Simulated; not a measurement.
# Single-point calculation, with input and output: Ti₃NO₂

Ti₃NO₂ (12 atoms in the cell), computed with DFT, PBE, dispersion d3bj, plane waves, PAW, no spin polarisation.

The structure was made by a generator, so it may or may not be a known phase. Figures and captions count atoms from 1; the log counts them from 0 in places.

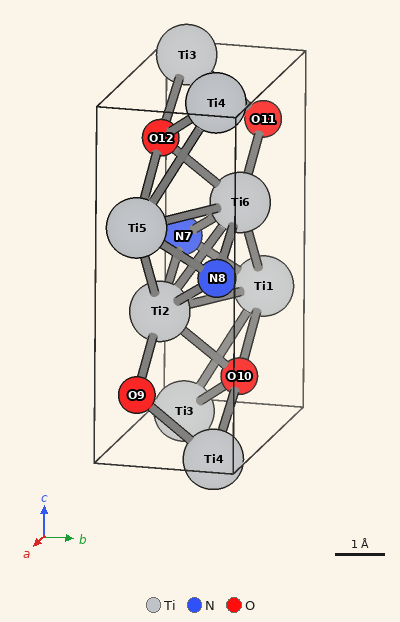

Figure 1. The structure (ball-and-stick view of the cell of the calculation, seen slightly off an axis; atoms are numbered from 1 in the order of the input).

The input
```yaml
crystal:
  lattice:
    - [5.2291427563, 0.0, -0.0100496219]
    - [0.0, 2.9780171906, 0.0]
    - [-0.1781870262, 0.0, 7.5791643861]
  atoms:
    - { symbol: Ti, position: [0.0852105494, 0.75, 0.3482817708] }
    - { symbol: Ti, position: [0.5714487272, 0.25, 0.3529688226] }
    - { symbol: Ti, position: [0.2135192204, 0.25, 0.0062690335] }
    - { symbol: Ti, position: [0.7864807796, 0.75, 0.9937309665] }
    - { symbol: Ti, position: [0.9147894506, 0.25, 0.6517182292] }
    - { symbol: Ti, position: [0.4285512728, 0.75, 0.6470311774] }
    - { symbol: "N", position: [0.2451609803, 0.25, 0.5045428477] }
    - { symbol: "N", position: [0.7548390197, 0.75, 0.4954571523] }
    - { symbol: O, position: [0.8936335798, 0.25, 0.178919243] }
    - { symbol: O, position: [0.423095941, 0.75, 0.1587695115] }
    - { symbol: O, position: [0.1063664202, 0.75, 0.821080757] }
    - { symbol: O, position: [0.576904059, 0.25, 0.8412304885] }
basis:
  ecutwfc: 420
kpoints:
  mp_grid: { grid: [8, 12, 6] }
hamiltonian:
  xc: pbe
  dispersion: d3bj
scf:
  occupations: { method: fermi_dirac, width: 0.15 }
output:
  forces: true
  eigenvalues: true
  stress: true
```

Run as:
```bash
dft run input.yaml --threads 1 --pin off --max-ram 2560MiB --backend cpu --events-out ev --progress --plain --runs-dir out
```

The program's output
```
band count auto-derived: 66 (N_el = 106.0; filled up to band 53; 65 by the electrons, moments and atoms)
Engine: dft, x86_64-unknown-linux-gnu
Pseudopotentials: kind: paw
Pseudopotential: Ti, paw, valence charge 12, recommended cutoff 420 eV (normal), Ti.paw
Pseudopotential: N, paw, valence charge 5, recommended cutoff 420 eV (normal), N.paw
Pseudopotential: O, paw, valence charge 6, recommended cutoff 420 eV (normal), O.paw
Functional definition: PBE
  parameter kappa = 0.804
  parameter beta = 0.06672455060314922
  exchange = pbe_x(kappa = kappa, mu = beta*pi^2/3)
  correlation = pbe_c(beta = beta)
Crystal: 12 atoms, lattice volume = 118.021 Å³
Basis set: ecut = 420 eV, 2275 PW (Γ), exchange–correlation on 72×40×108 points (8 copies of the dense FFT grid, shifted against one another)
Bands: 66, of which v1, the nominal top of the filled ones, is band 53 counted from 1 (52 counted from 0)
Symmetry: 4 space group operations
Space group: P21/m (ITA 11), of the structure as read, at distance tolerance 4.9e-5 Å
k-points: 182 of 576
Non-local potential: Ti, projectors of the file, l = 0: 3, l = 1: 2, l = 2: 3, l = 3: 1
Non-local potential: N, projectors of the file, l = 0: 2, l = 1: 2, l = 2: 1
Non-local potential: O, projectors of the file, l = 0: 2, l = 1: 2, l = 2: 1
PAW form: soft (Blöchl's): semilocal exchange-correlation on the pseudo side does not see the compensation charge
PAW one-centre angular grid: Ti, 590 points (default); XC on 64 Gauss nodes
PAW one-centre angular grid: N, 110 points (default); XC on 64 Gauss nodes
PAW one-centre angular grid: O, 110 points (default); XC on 64 Gauss nodes
Initial density: superposition of atomic densities (neutral atoms: chi_scale 0, normalization atom), corrected by the library's trained network
Initial wavefunctions: pseudopotential atomic-orbital guess
Functional: x = pbe(κ = 0.804, μ = 0.2195149727645171), c = pbe(β = 0.06672455060314922)
SCF iter   1: F=—  HF=-18057.294796 eV  |F-HF|=—  |Δ(HF+E_count)|=         —  Δρ=9.91e-3  dr2=2.51e-1  ethr=1.77e-3  ⟨swp⟩=4.1  Hψ=43372  notcnv=0
preconditioner: auto → Kerker (q_TF=auto, 2.680 Å⁻¹)  [metal: Δε(μ)=0.009 eV  Ē_g=9.458 eV  σ=0.150 eV  W_gap=0.02  n_scr=40 (ndim 8)  ℏωp=26.0 eV  f_vac=0.000  D(μ)=5.66/eV (n_scr^D=54)]
SCF iter   2: F=—  HF=-18057.280269 eV  |F-HF|=—  |Δ(HF+E_count)|=   1.45e-2  Δρ=5.09e-3  dr2=7.53e-2  ethr=2.37e-4  ⟨swp⟩=1.0  Hψ=13832  notcnv=0
SCF iter   3: F=—  HF=-18057.274849 eV  |F-HF|=—  |Δ(HF+E_count)|=   5.42e-3  Δρ=8.31e-4  dr2=1.21e-3  ethr=7.11e-5  ⟨swp⟩=1.8  Hψ=12510  notcnv=0
SCF iter   4: F=—  HF=-18057.274717 eV  |F-HF|=—  |Δ(HF+E_count)|=   1.32e-4  Δρ=2.70e-4  dr2=1.59e-4  ethr=1.14e-6  ⟨swp⟩=2.0  Hψ=17304  notcnv=0
SCF iter   5: F=—  HF=-18057.274685 eV  |F-HF|=—  |Δ(HF+E_count)|=   3.21e-5  Δρ=1.13e-4  dr2=1.95e-5  ethr=1.50e-7  ⟨swp⟩=2.0  Hψ=16686  notcnv=0
SCF iter   6: F=—  HF=-18057.274811 eV  |F-HF|=—  |Δ(HF+E_count)|=   1.27e-4  Δρ=3.79e-5  dr2=1.94e-6  ethr=1.84e-8  ⟨swp⟩=2.0  Hψ=17845  notcnv=0
SCF iter   7: F=—  HF=-18057.274811 eV  |F-HF|=—  |Δ(HF+E_count)|=   2.19e-7  Δρ=1.09e-5  dr2=1.91e-7  ethr=1.83e-9  ⟨swp⟩=2.0  Hψ=17748  notcnv=0
SCF iter   8: F=-18057.274811 eV  HF=-18057.274811 eV  |F-HF|=1.62e-8  |Δ(HF+E_count)|=   1.68e-9  Δρ=3.70e-6  dr2=2.70e-8  ethr=9.43e-11  ⟨swp⟩=8.1  Hψ=42482  notcnv=0
SCF 1 converged in 8 iterations: F = -18057.274811 eV  dr2 = 2.70e-8
  greatest PAW one-centre occupation: 0.999 electrons in one spin orbital (limit 2), on the Ti atom at site 5 (counted from 0), in its partial waves of l = 0
```

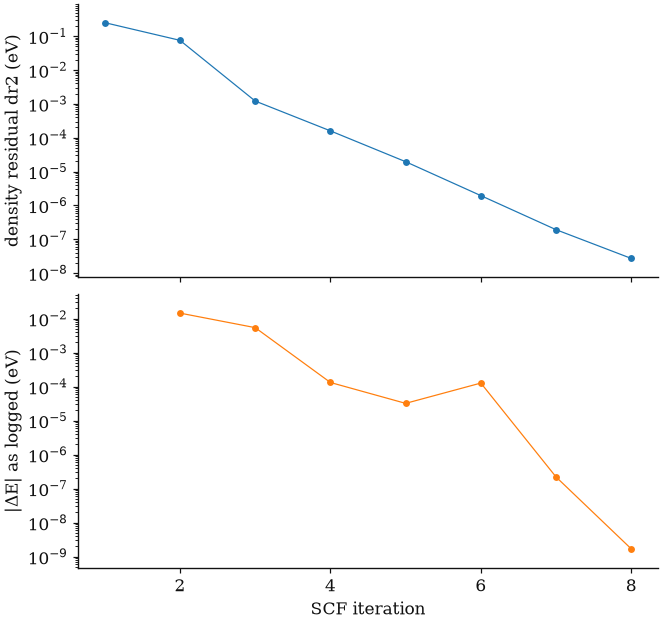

Figure 2. Convergence of the self-consistent field: density residual dr2 and size of the energy change against the SCF iteration. The residual falls at every step.

```
SCF converged after 8 iterations
Free energy (F): -18057.274811 eV
Harris-Foulkes:  -18057.274811 eV  (|F-HF|=1.62e-8)
Internal energy: -18056.847991 eV  (E = F + TS)
E sigma→0 (E₀):  -18057.061401 eV
Entropy (-TS):   -0.426820 eV (-35.568 meV/atom)
Fermi energy:    16.919981 eV
--- Per-component energies (eV) ---
  E_band       = -600.347394
  E_kinetic    = 2621.668061
  E_local      = -5354.931817  (includes V_loc(G=0)·N_el)
  E_nonlocal   = 331.763862
  E_hartree    = 2142.982339
  E_xc         = -1010.602125
  E_vxc        = -1275.887434  (∫ρ·V_xc dr)
  E_paw        = -7174.656166  (= ΣΔE_a)
  E_vpaw       = -1208.934268  (= ΣTr[D̂ρ^β])
  E_aug_tail   = 0.010782  (compensation charges beyond the density's cutoff)
  E_ewald      = -9607.985358
  E_disp       = -5.097569  (pairwise vdW)
  E_smearing   = -0.426820  (= −TS)
  E_closure    = -0.000000  (closes the sum)
  Σ components = -18057.274811   (vs F -18057.274811, Δ=0.00e0)
--- Forces (eV/Å), atoms counted from 1 ---
  atom   1  Ti     0.00244729     0.00000000     0.01030942
  atom   2  Ti    -0.00276105     0.00000000     0.00772826
  atom   3  Ti    -0.00060929     0.00000000     0.00186767
  atom   4  Ti     0.00060929     0.00000000    -0.00186767
  atom   5  Ti    -0.00244729     0.00000000    -0.01030942
  atom   6  Ti     0.00276105     0.00000000    -0.00772826
  atom   7  N     -0.00214087     0.00000000     0.00031862
  atom   8  N      0.00214087     0.00000000    -0.00031862
  atom   9  O     -0.00168204     0.00000000     0.00664290
  atom  10  O      0.00176586     0.00000000     0.00428739
  atom  11  O      0.00168204     0.00000000    -0.00664290
  atom  12  O     -0.00176586     0.00000000    -0.00428739
  max |Σ_I F_I| component: 8.67e-19 eV/Å
--- Stress (GPa, compression-positive) ---
       -7.209471       0.000000       0.001068
        0.000000      -7.211643       0.000000
        0.001067       0.000000      -7.156515
  P = ⅓ Tr σ = -7.1925 GPa (-71.925 kbar)
--- Band table (eV; the first three rows and the last of 182) ---
  k-point 0: bands = ["-40.9297", "-40.8531", "-40.8406", "-40.8150", "-40.7669", "-40.7275", "-17.5683", "-17.5434", "-17.4744", "-17.4558", "-17.3700", "-17.1598", "-17.1296", "-17.0604", "-17.0596", "-17.0502", "-16.9951", "-16.9698", "-16.9617", "-16.9535", "-16.9181", "-16.8950", "-16.8868", "-16.7990", "-4.4967", "-4.0423", "-3.4705", "-3.4267", "0.5794", "1.2221", "8.3653", "8.6553", "8.8217", "8.9004", "9.6779", "9.8364", "10.1761", "10.5018", "10.7096", "10.8997", "10.9647", "11.0126", "11.1223", "11.8403", "12.1548", "12.4582", "12.6448", "12.7277", "13.7530", "16.0655", "16.3069", "16.3152", "16.3240", "17.0446", "17.2728", "17.4797", "17.6230", "17.7084", "17.7265", "17.8552", "18.0572", "18.0811", "18.5035", "18.5252", "18.5444", "18.6568"]
  k-point 1: bands = ["-40.9286", "-40.8586", "-40.8362", "-40.8150", "-40.7668", "-40.7275", "-17.5822", "-17.5669", "-17.4628", "-17.4468", "-17.3296", "-17.1654", "-17.1266", "-17.0888", "-17.0657", "-17.0265", "-16.9920", "-16.9701", "-16.9669", "-16.9619", "-16.9178", "-16.8944", "-16.8873", "-16.7989", "-4.4836", "-4.0491", "-3.4775", "-3.4296", "0.5864", "1.2228", "8.2006", "8.4384", "8.8381", "9.2813", "9.7196", "9.9982", "10.1573", "10.4403", "10.6242", "10.8690", "10.9501", "11.2130", "11.2420", "11.7063", "12.1199", "12.2818", "12.5681", "12.6390", "13.9008", "15.9885", "16.2134", "16.3412", "16.3577", "16.9843", "17.2160", "17.5066", "17.6495", "17.6744", "17.7195", "18.0047", "18.1732", "18.2243", "18.4952", "18.5123", "18.5816", "18.7278"]
  k-point 2: bands = ["-40.9262", "-40.8662", "-40.8311", "-40.8151", "-40.7666", "-40.7276", "-17.6078", "-17.5942", "-17.4518", "-17.4226", "-17.2562", "-17.1730", "-17.1194", "-17.1186", "-17.0787", "-17.0264", "-16.9866", "-16.9851", "-16.9705", "-16.9623", "-16.9172", "-16.8929", "-16.8887", "-16.7989", "-4.4552", "-4.0652", "-3.4909", "-3.4355", "0.6005", "1.2242", "8.0365", "8.1453", "9.0218", "9.4545", "9.9785", "10.1276", "10.3437", "10.4474", "10.5185", "10.7292", "11.0667", "11.4332", "11.4673", "11.4965", "11.8223", "12.0582", "12.3859", "12.4203", "14.2369", "15.5901", "16.3329", "16.3924", "16.4417", "16.7621", "17.0497", "17.3880", "17.8181", "17.8639", "17.9165", "18.2335", "18.2927", "18.3041", "18.4779", "18.4898", "18.7764", "18.7872"]
  k-point 181: bands = ["-40.8411", "-40.8411", "-40.7683", "-40.7683", "-40.7501", "-40.7501", "-17.6099", "-17.6099", "-17.4704", "-17.4704", "-17.4523", "-17.4523", "-17.2081", "-17.2081", "-17.1408", "-17.1408", "-17.1085", "-17.1085", "-16.9972", "-16.9972", "-16.9868", "-16.9868", "-16.9121", "-16.9121", "-3.9335", "-3.9335", "-3.3297", "-3.3297", "1.2400", "1.2400", "7.9917", "7.9917", "9.1649", "9.1649", "9.4792", "9.4792", "10.2882", "10.2882", "10.4566", "10.4566", "10.6010", "10.6010", "10.9989", "10.9989", "11.4398", "11.4398", "11.9251", "11.9251", "14.4129", "14.4129", "15.3609", "15.3609", "18.1907", "18.1907", "18.4159", "18.4159", "18.4800", "18.4800", "18.7515", "18.7515", "18.9665", "18.9665", "19.0231", "19.0231", "19.0757", "19.0757"]
```

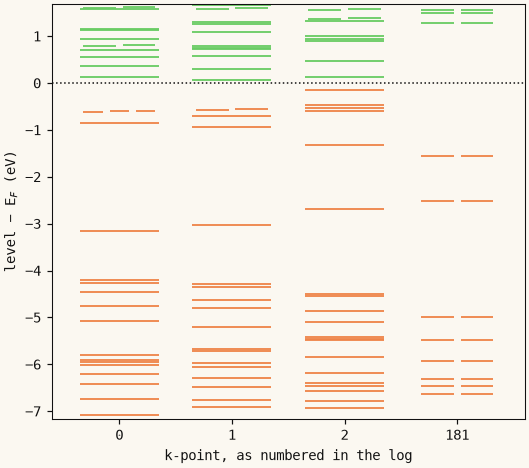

Figure 3. Kohn–Sham levels near the Fermi level (dotted) at the few k-points that the log prints; levels within 0.02 eV of each other stand side by side. The system is metallic on the full mesh.

Key numbers

```json
{"quantity": "outcome", "value": "converged"}
{"quantity": "space group (tolerance 0.01 Å)", "value": "P2₁/m (11)"}
{"quantity": "electrons treated", "value": "106"}
{"quantity": "free energy", "value": "−18057.2748 eV"}
{"quantity": "Fermi energy", "value": "16.920 eV"}
{"quantity": "gap on the k-point mesh", "value": "none (metallic)"}
{"quantity": "pressure", "value": "−7.19 GPa"}
{"quantity": "largest force (length of the vector)", "value": "0.011 eV/Å"}
{"quantity": "hardware", "value": "1 thread of Intel Xeon (Granite Rapids), 32 GiB of memory available, shared host"}
{"quantity": "wall time", "value": "44 s"}
{"quantity": "peak memory", "value": "1.1 GiB"}
```

Notes

Settings chosen away from the usual ones: hamiltonian.dispersion set to d3bj. The cell is under a tension of 7.2 GPa at this level, so it is not at its equilibrium volume.
